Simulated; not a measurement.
**Run report: Al$_{4}$N, geometry relaxation (part 1 of 2)**

Al$_{4}$N (slab, 5 atoms in the cell), computed with DFT PBEsol, scalar-relativistic, plane waves, PAW, PAW set soft_1, no spin polarisation.

The structure derives from an entry of the Crystallography Open Database. The input holds or restrains some coordinates. Forces given for the steps count only the free coordinates.

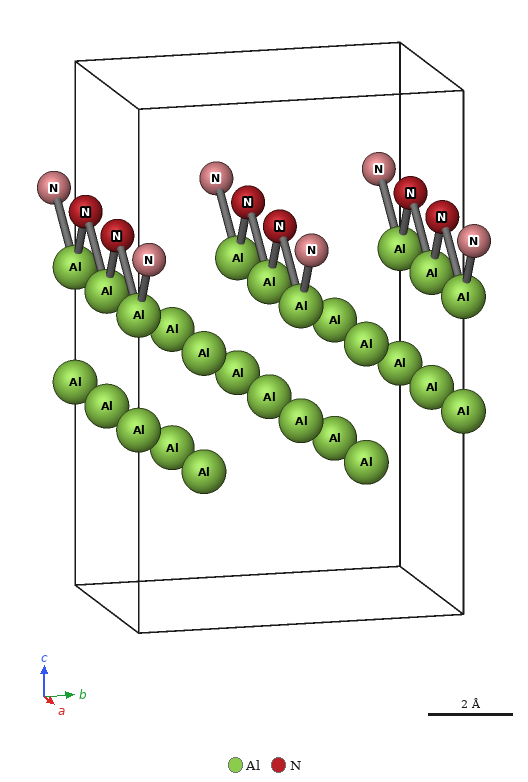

*The starting structure (ball-and-stick view of the 2 × 2 repeat of the cell, with the vacuum cut short, seen slightly off an axis; neighbours outside the cell are drawn fainter). An atom can appear more than once, as a periodic image.*

## The input
```yaml
crystal:
  lattice:
    - [2.8390753335, 0.0, 0.0]
    - [0.0, 4.0150588412, 0.0]
    - [0.0, 0.0, 19.7163007569]
  atoms:
    - { symbol: Al, position: [0.5, 0.5, 0.2028778141] }
    - { symbol: Al, position: [0.0, 0.0, 0.2748759888] }
    - { symbol: Al, position: [0.5, 0.5, 0.3489712104] }
    - { symbol: Al, position: [0.0, 0.0, 0.4167262844] }
    - { symbol: "N", position: [0.3333333333, 0.0, 0.4952678032] }
basis:
  ecutwfc: 420
kpoints:
  mp_grid: { grid: [9, 7, 1] }
hamiltonian:
  xc: pbesol
  pseudopotentials: { kind: paw, paw: { folder: soft_1 } }
scf:
  occupations: { method: gaussian, width: 0.1 }
output:
  forces: true
  eigenvalues: true
  write_density: true
  write_potential: true
  elf: true
  volumetric_format: npy
relax:
  adjacent_minimum: "off"
  f_tol: 0.025
  max_steps: 16
  constraints: [{ sites: [0, 1, 2, 3] }, { sites: [4], fix: xy }]
efield:
  axis: 3
  dipole_correction: true
  ramp_width: 0.04
```

Run as:
```bash
dft run input.yaml --threads 1 --pin off --max-ram 3072MiB --backend cpu --events-out ev --progress --plain --runs-dir out
```

## The program's output
```
Warning: [file] the record states the generating functional pbe (its physics header spells it `PBE`), which answers neither for hamiltonian.xc's functional nor for the pbesol family's — results may be inconsistent (PPs are generated against a specific XC)
Warning: [file] the record states the generating functional pbe (its physics header spells it `PBE`), which answers neither for hamiltonian.xc's functional nor for the pbesol family's — results may be inconsistent (PPs are generated against a specific XC)
Engine: dft, aarch64-unknown-linux-gnu
Pseudopotentials: kind: paw
Pseudopotential: Al, paw, valence charge 3, recommended cutoff 420 eV (normal), [file]
Pseudopotential: N, paw, valence charge 5, recommended cutoff 420 eV (normal), [file]
Functional definition: PBEsol
  exchange = pbesol_x
  correlation = pbesol_c
Crystal: 5 atoms, lattice volume = 224.747 Å³
Basis set: ecut = 420 eV, 4405 PW (Γ), exchange–correlation on 40×54×270 points (8 copies of the dense FFT grid, shifted against one another)
Bands: 14, of which v1, the nominal top of the filled ones, is band 9 counted from 1 (8 counted from 0)
Symmetry: 2 space group operations
Space group: Pm (ITA 6), of the structure as read, at distance tolerance 6.1e-5 Å
k-points: 20 of 63 (time reversal used)
Non-local potential: Al, projectors of the file, l = 0: 2, l = 1: 2, l = 2: 1
Non-local potential: N, projectors of the file, l = 0: 2, l = 1: 2, l = 2: 1
PAW form: soft (Blöchl's): semilocal exchange-correlation on the pseudo side does not see the compensation charge
PAW frozen core: Al, regenerated for the run's functional, and the local potential with it (the file was generated under x = pbe(κ = 0.804, μ = 0.2195149727645171), c = pbe(β = 0.06672455060314922))
PAW frozen core: N, regenerated for the run's functional, and the local potential with it (the file was generated under x = pbe(κ = 0.804, μ = 0.2195149727645171), c = pbe(β = 0.06672455060314922))
PAW one-centre angular grid: Al, 110 points (default); XC on 64 Gauss nodes
PAW one-centre angular grid: N, 110 points (default); XC on 64 Gauss nodes
Initial density: superposition of atomic densities (neutral atoms: chi_scale 0, normalization atom)
Initial wavefunctions: pseudopotential atomic-orbital guess
Functional: x = pbesol(κ = 0.804, μ = 0.12345679012345678), c = pbesol(β = 0.046)
SCF iter   1: F=—  HF=-2475.529237 eV  |F-HF|=—  |Δ(HF+E_count)|=         —  Δρ=6.63e-2  dr2=5.35e1  ethr=3.10e-3  p=-0.000 e·Å  D=-9.11e-7 V/Å  ΔV_dip=0.00 eV  dr2_dipole=2.23e1  V_vac-E_F(+/−)=7.52/7.52 eV  ⟨swp⟩=8.7  Hψ=2271  notcnv=0
efield: sawtooth ramp at fractional position 0.8291 (placed from the atoms, in the widest stretch of the axis that holds none; the zero of the levels goes with the place), width 0.0400; the density the first Hamiltonian is built on has a dipole p = -0.000 e·Å; the dipole correction subtracts the counter field D = -9.11e-7 V/Å, which shifts the + side's vacuum level by +0.00 eV against the − side's; the planar-averaged density in the ramp window peaks in size at 9.9e-7 e/Å³
preconditioner: auto → LDOS  [metal: Δε(μ)=0.101 eV  Ē_g=7.282 eV  σ=0.100 eV  W_gap=0.43  n_scr=20 (ndim 8)  ℏωp=10.0 eV  f_vac=0.501  D(μ)=2.61/eV (n_scr^D=8)  β→1.0]
SCF iter   2: F=—  HF=-2475.842487 eV  |F-HF|=—  |Δ(HF+E_count)|=   3.13e-1  Δρ=8.86e-2  dr2=1.06e2  ethr=3.10e-3  p=-0.433 e·Å  D=-3.48e-1 V/Å  ΔV_dip=6.87 eV  dr2_dipole=4.50e1  V_vac-E_F(+/−)=8.48/1.61 eV  ⟨swp⟩=5.2  Hψ=1008  notcnv=0  defer=19
SCF iter   3: F=—  HF=-2472.526919 eV  |F-HF|=—  |Δ(HF+E_count)|=    3.32e0  Δρ=2.76e-2  dr2=4.16e0  ethr=3.10e-3  p=-0.235 e·Å  D=-1.89e-1 V/Å  ΔV_dip=3.73 eV  dr2_dipole=1.14e0  V_vac-E_F(+/−)=7.89/4.16 eV  ⟨swp⟩=3.2  Hψ=744  notcnv=0  defer=13
SCF iter   4: F=—  HF=-2472.335085 eV  |F-HF|=—  |Δ(HF+E_count)|=   1.92e-1  Δρ=5.52e-3  dr2=6.39e-1  ethr=3.10e-3  p=-0.279 e·Å  D=-2.24e-1 V/Å  ΔV_dip=4.42 eV  dr2_dipole=3.18e-1  V_vac-E_F(+/−)=8.31/3.89 eV  ⟨swp⟩=2.0  Hψ=648  notcnv=0  defer=14
SCF iter   5: F=—  HF=-2472.316356 eV  |F-HF|=—  |Δ(HF+E_count)|=   1.87e-2  Δρ=1.85e-3  dr2=1.72e-2  ethr=3.10e-3  p=-0.260 e·Å  D=-2.10e-1 V/Å  ΔV_dip=4.13 eV  dr2_dipole=7.05e-3  V_vac-E_F(+/−)=8.24/4.11 eV  ⟨swp⟩=1.1  Hψ=320  notcnv=0  defer=15
SCF iter   6: F=—  HF=-2472.315087 eV  |F-HF|=—  |Δ(HF+E_count)|=   1.27e-3  Δρ=5.98e-4  dr2=1.29e-3  ethr=1.01e-4  p=-0.253 e·Å  D=-2.04e-1 V/Å  ΔV_dip=4.02 eV  dr2_dipole=2.01e-5  V_vac-E_F(+/−)=8.18/4.16 eV  ⟨swp⟩=2.4  Hψ=421  notcnv=0  defer=16
SCF iter   7: F=—  HF=-2472.315029 eV  |F-HF|=—  |Δ(HF+E_count)|=   5.83e-5  Δρ=1.86e-4  dr2=6.80e-4  ethr=7.60e-6  p=-0.252 e·Å  D=-2.03e-1 V/Å  ΔV_dip=4.00 eV  dr2_dipole=3.48e-4  V_vac-E_F(+/−)=8.17/4.17 eV  ⟨swp⟩=1.9  Hψ=403  notcnv=0  defer=17
SCF iter   8: F=—  HF=-2472.315021 eV  |F-HF|=—  |Δ(HF+E_count)|=   7.47e-6  Δρ=8.58e-5  dr2=2.21e-5  ethr=4.00e-6  p=-0.251 e·Å  D=-2.02e-1 V/Å  ΔV_dip=3.98 eV  dr2_dipole=1.04e-5  V_vac-E_F(+/−)=8.16/4.18 eV  ⟨swp⟩=1.0  Hψ=263  notcnv=0  defer=17
SCF iter   9: F=-2472.315019 eV  HF=-2472.315020 eV  |F-HF|=6.76e-7  |Δ(HF+E_count)|=   1.45e-6  Δρ=1.27e-5  dr2=1.06e-6  ethr=9.19e-8  p=-0.250 e·Å  D=-2.01e-1 V/Å  ΔV_dip=3.97 eV  dr2_dipole=5.19e-7  V_vac-E_F(+/−)=8.16/4.19 eV  ⟨swp⟩=22.2  Hψ=3471  notcnv=0
SCF 1 converged in 9 iterations: F = -2472.315019 eV  dr2 = 1.06e-6
  Residual-converged pass: ⟨swp⟩=1.1  Hψ=362  notcnv=0  max |occ|·‖R‖ = 7.0e-9 eV (tolerance 1.0e-8 eV)  dr2=1.06e-6  dr2_onsite=7.19e-9  max |Δocc| = 2.9e-10
  greatest PAW one-centre occupation: 0.841 electrons in one spin orbital (limit 2), on the N atom at site 4 (counted from 0), in its partial waves of l = 0
relax step   1: F+E_penalty+E_count = -2472.31501893 eV  Δ(F+E_penalty+E_count) = +0.000e0 eV  max|allowed force component| = 1.319e0 eV/Å  Δτ_max = 0.0000 Å  (9 SCF iters, dr2 threshold 1.56e-5 eV, accepted)
Initial density: handed on by an earlier stage of this run
Initial wavefunctions: those handed on with the density
SCF iter   1: F=—  HF=-2472.377376 eV  |F-HF|=—  |Δ(HF+E_count)|=         —  Δρ=8.22e-3  dr2=6.38e-1  ethr=3.10e-3  p=-0.250 e·Å  D=-2.01e-1 V/Å  ΔV_dip=3.97 eV  dr2_dipole=2.02e-1  V_vac-E_F(+/−)=8.28/4.31 eV  ⟨swp⟩=2.1  Hψ=685  notcnv=0  defer=15
efield: sawtooth ramp at fractional position 0.8291 (handed on by an earlier solve), width 0.0400; the density the first Hamiltonian is built on has a dipole p = -0.250 e·Å; the dipole correction subtracts the counter field D = -2.01e-1 V/Å, which shifts the + side's vacuum level by +3.97 eV against the − side's; the planar-averaged density in the ramp window peaks in size at 1.8e-6 e/Å³
preconditioner: auto → LDOS  [metal: Δε(μ)=0.024 eV  Ē_g=6.840 eV  σ=0.100 eV  W_gap=0.13  n_scr=20 (ndim 8)  ℏωp=10.2 eV  f_vac=0.523  D(μ)=5.81/eV (n_scr^D=30)  β→1.0]
SCF iter   2: F=—  HF=-2472.359364 eV  |F-HF|=—  |Δ(HF+E_count)|=   1.80e-2  Δρ=2.39e-3  dr2=3.51e-2  ethr=3.10e-3  p=-0.250 e·Å  D=-2.01e-1 V/Å  ΔV_dip=3.97 eV  dr2_dipole=1.41e-2  V_vac-E_F(+/−)=8.22/4.26 eV  ⟨swp⟩=1.1  Hψ=443  notcnv=0  defer=17
SCF iter   3: F=—  HF=-2472.360407 eV  |F-HF|=—  |Δ(HF+E_count)|=   1.04e-3  Δρ=1.76e-3  dr2=8.57e-3  ethr=2.06e-4  p=-0.253 e·Å  D=-2.04e-1 V/Å  ΔV_dip=4.02 eV  dr2_dipole=9.55e-4  V_vac-E_F(+/−)=8.23/4.21 eV  ⟨swp⟩=2.7  Hψ=414  notcnv=0  defer=17
SCF iter   4: F=—  HF=-2472.359724 eV  |F-HF|=—  |Δ(HF+E_count)|=   6.83e-4  Δρ=4.66e-4  dr2=1.36e-3  ethr=5.04e-5  p=-0.252 e·Å  D=-2.03e-1 V/Å  ΔV_dip=4.00 eV  dr2_dipole=2.77e-4  V_vac-E_F(+/−)=8.21/4.21 eV  ⟨swp⟩=1.2  Hψ=290  notcnv=0  defer=17
SCF iter   5: F=—  HF=-2472.359790 eV  |F-HF|=—  |Δ(HF+E_count)|=   6.63e-5  Δρ=1.41e-4  dr2=4.06e-5  ethr=5.88e-7  p=-0.251 e·Å  D=-2.02e-1 V/Å  ΔV_dip=3.99 eV  dr2_dipole=3.14e-6  V_vac-E_F(+/−)=8.20/4.21 eV  ⟨swp⟩=19.5  Hψ=3609  notcnv=0
SCF iter   6: F=-2472.359801 eV  HF=-2472.359803 eV  |F-HF|=1.85e-6  |Δ(HF+E_count)|=   1.28e-5  Δρ=3.95e-5  dr2=5.08e-6  ethr=2.39e-7  p=-0.251 e·Å  D=-2.02e-1 V/Å  ΔV_dip=3.98 eV  dr2_dipole=5.19e-7  V_vac-E_F(+/−)=8.19/4.21 eV  ⟨swp⟩=16.6  Hψ=2872  notcnv=0
SCF 2 converged in 6 iterations: F = -2472.359801 eV  dr2 = 5.08e-6
relax step   2: F+E_penalty+E_count = -2472.35980132 eV  Δ(F+E_penalty+E_count) = -4.478e-2 eV  max|allowed force component| = 8.279e-1 eV/Å  Δτ_max = 0.0416 Å  (6 SCF iters, dr2 threshold 1.00e-4 eV, accepted)
SCF iter   1: F=—  HF=-2472.453981 eV  |F-HF|=—  |Δ(HF+E_count)|=         —  Δρ=1.63e-2  dr2=2.53e0  ethr=3.10e-3  p=-0.251 e·Å  D=-2.02e-1 V/Å  ΔV_dip=3.98 eV  dr2_dipole=7.90e-1  V_vac-E_F(+/−)=8.38/4.40 eV  ⟨swp⟩=3.4  Hψ=853  notcnv=0  defer=16
efield: sawtooth ramp at fractional position 0.8291 (handed on by an earlier solve), width 0.0400; the density the first Hamiltonian is built on has a dipole p = -0.251 e·Å; the dipole correction subtracts the counter field D = -2.02e-1 V/Å, which shifts the + side's vacuum level by +3.98 eV against the − side's; the planar-averaged density in the ramp window peaks in size at 1.4e-6 e/Å³
preconditioner: auto → LDOS  [metal: Δε(μ)=0.028 eV  Ē_g=6.906 eV  σ=0.100 eV  W_gap=0.16  n_scr=20 (ndim 8)  ℏωp=10.2 eV  f_vac=0.526  D(μ)=5.16/eV (n_scr^D=30)  β→1.0]
SCF iter   2: F=—  HF=-2472.408913 eV  |F-HF|=—  |Δ(HF+E_count)|=   4.51e-2  Δρ=1.06e-2  dr2=1.19e-1  ethr=3.10e-3  p=-0.249 e·Å  D=-2.01e-1 V/Å  ΔV_dip=3.96 eV  dr2_dipole=6.79e-6  V_vac-E_F(+/−)=8.21/4.25 eV  ⟨swp⟩=1.2  Hψ=461  notcnv=0  defer=16
SCF iter   3: F=—  HF=-2472.384701 eV  |F-HF|=—  |Δ(HF+E_count)|=   2.42e-2  Δρ=1.93e-3  dr2=2.64e-2  ethr=6.98e-4  p=-0.253 e·Å  D=-2.04e-1 V/Å  ΔV_dip=4.02 eV  dr2_dipole=9.04e-3  V_vac-E_F(+/−)=8.28/4.25 eV  ⟨swp⟩=2.9  Hψ=459  notcnv=0  defer=19
SCF iter   4: F=—  HF=-2472.385802 eV  |F-HF|=—  |Δ(HF+E_count)|=   1.10e-3  Δρ=1.29e-3  dr2=1.36e-2  ethr=1.55e-4  p=-0.253 e·Å  D=-2.04e-1 V/Å  ΔV_dip=4.02 eV  dr2_dipole=3.98e-3  V_vac-E_F(+/−)=8.25/4.24 eV  ⟨swp⟩=1.2  Hψ=282  notcnv=0  defer=19
SCF iter   5: F=—  HF=-2472.385768 eV  |F-HF|=—  |Δ(HF+E_count)|=   3.43e-5  Δρ=6.11e-4  dr2=1.97e-3  ethr=7.98e-5  p=-0.253 e·Å  D=-2.04e-1 V/Å  ΔV_dip=4.01 eV  dr2_dipole=3.83e-4  V_vac-E_F(+/−)=8.24/4.23 eV  ⟨swp⟩=1.1  Hψ=268  notcnv=0  defer=19
SCF iter   6: F=—  HF=-2472.385794 eV  |F-HF|=—  |Δ(HF+E_count)|=   2.57e-5  Δρ=1.72e-4  dr2=8.65e-5  ethr=1.16e-5  p=-0.252 e·Å  D=-2.03e-1 V/Å  ΔV_dip=4.00 eV  dr2_dipole=1.02e-5  V_vac-E_F(+/−)=8.23/4.22 eV  ⟨swp⟩=1.1  Hψ=272  notcnv=0  defer=16
SCF iter   7: F=-2472.385802 eV  HF=-2472.385817 eV  |F-HF|=1.51e-5  |Δ(HF+E_count)|=   2.34e-5  Δρ=7.75e-5  dr2=2.19e-5  ethr=2.52e-7  p=-0.252 e·Å  D=-2.03e-1 V/Å  ΔV_dip=4.00 eV  dr2_dipole=3.73e-6  V_vac-E_F(+/−)=8.23/4.23 eV  ⟨swp⟩=20.5  Hψ=3557  notcnv=0
SCF 3 converged in 7 iterations: F = -2472.385802 eV  dr2 = 2.19e-5
  Residual-converged pass: ⟨swp⟩=1.3  Hψ=366  notcnv=0  max |occ|·‖R‖ = 7.0e-9 eV (tolerance 1.0e-8 eV)  dr2=2.19e-5  dr2_onsite=4.10e-7  max |Δocc| = 9.7e-14
relax step   3: F+E_penalty+E_count = -2472.38580196 eV  Δ(F+E_penalty+E_count) = -2.600e-2 eV  max|allowed force component| = 7.910e-2 eV/Å  Δτ_max = 0.0662 Å  (7 SCF iters, dr2 threshold 4.28e-5 eV, accepted)
SCF iter   1: F=—  HF=-2472.386415 eV  |F-HF|=—  |Δ(HF+E_count)|=         —  Δρ=1.27e-3  dr2=1.48e-2  ethr=9.51e-4  p=-0.252 e·Å  D=-2.03e-1 V/Å  ΔV_dip=4.00 eV  dr2_dipole=4.74e-3  V_vac-E_F(+/−)=8.21/4.21 eV  ⟨swp⟩=1.0  Hψ=600  notcnv=0
efield: sawtooth ramp at fractional position 0.8291 (handed on by an earlier solve), width 0.0400; the density the first Hamiltonian is built on has a dipole p = -0.252 e·Å; the dipole correction subtracts the counter field D = -2.03e-1 V/Å, which shifts the + side's vacuum level by +4.00 eV against the − side's; the planar-averaged density in the ramp window peaks in size at 1.9e-6 e/Å³
preconditioner: auto → LDOS  [metal: Δε(μ)=0.092 eV  Ē_g=6.836 eV  σ=0.100 eV  W_gap=0.42  n_scr=20 (ndim 8)  ℏωp=10.2 eV  f_vac=0.525  D(μ)=5.00/eV (n_scr^D=26)  β→1.0]
SCF iter   2: F=—  HF=-2472.385918 eV  |F-HF|=—  |Δ(HF+E_count)|=   4.97e-4  Δρ=5.00e-4  dr2=5.05e-4  ethr=8.70e-5  p=-0.252 e·Å  D=-2.03e-1 V/Å  ΔV_dip=4.01 eV  dr2_dipole=1.47e-4  V_vac-E_F(+/−)=8.22/4.22 eV  ⟨swp⟩=1.1  Hψ=441  notcnv=0  defer=5
SCF iter   3: F=—  HF=-2472.385974 eV  |F-HF|=—  |Δ(HF+E_count)|=   5.62e-5  Δρ=3.54e-4  dr2=1.92e-4  ethr=2.97e-6  p=-0.252 e·Å  D=-2.03e-1 V/Å  ΔV_dip=4.00 eV  dr2_dipole=2.26e-5  V_vac-E_F(+/−)=8.22/4.22 eV  ⟨swp⟩=2.7  Hψ=444  notcnv=0  defer=5
SCF iter   4: F=—  HF=-2472.385955 eV  |F-HF|=—  |Δ(HF+E_count)|=   1.92e-5  Δρ=4.95e-5  dr2=1.41e-5  ethr=1.13e-6  p=-0.252 e·Å  D=-2.03e-1 V/Å  ΔV_dip=4.00 eV  dr2_dipole=3.75e-6  V_vac-E_F(+/−)=8.23/4.22 eV  ⟨swp⟩=1.1  Hψ=272  notcnv=0  defer=5
SCF iter   5: F=—  HF=-2472.385993 eV  |F-HF|=—  |Δ(HF+E_count)|=   3.78e-5  Δρ=1.64e-5  dr2=6.16e-7  ethr=8.27e-8  p=-0.252 e·Å  D=-2.03e-1 V/Å  ΔV_dip=4.00 eV  dr2_dipole=3.05e-9  V_vac-E_F(+/−)=8.23/4.22 eV  ⟨swp⟩=1.2  Hψ=292  notcnv=0  defer=5
SCF iter   6: F=-2472.385994 eV  HF=-2472.385994 eV  |F-HF|=1.37e-7  |Δ(HF+E_count)|=   1.11e-6  Δρ=6.74e-6  dr2=8.59e-8  ethr=5.88e-10  p=-0.252 e·Å  D=-2.03e-1 V/Å  ΔV_dip=4.00 eV  dr2_dipole=3.01e-9  V_vac-E_F(+/−)=8.23/4.22 eV  ⟨swp⟩=16.3  Hψ=2660  notcnv=0
SCF 4 converged in 6 iterations: F = -2472.385994 eV  dr2 = 8.59e-8
relax step   4: F+E_penalty+E_count = -2472.38599415 eV  Δ(F+E_penalty+E_count) = -1.922e-4 eV  max|allowed force component| = 6.891e-3 eV/Å  Δτ_max = 0.0053 Å  (6 SCF iters, accepted)
```

Run time: the PBEsol relaxation behind this (5 atoms in its input) needed 39 s of wall time on one thread of Arm Neoverse V1, with a peak memory of 0.38 GiB. The host was shared with other jobs. The program was a development build.
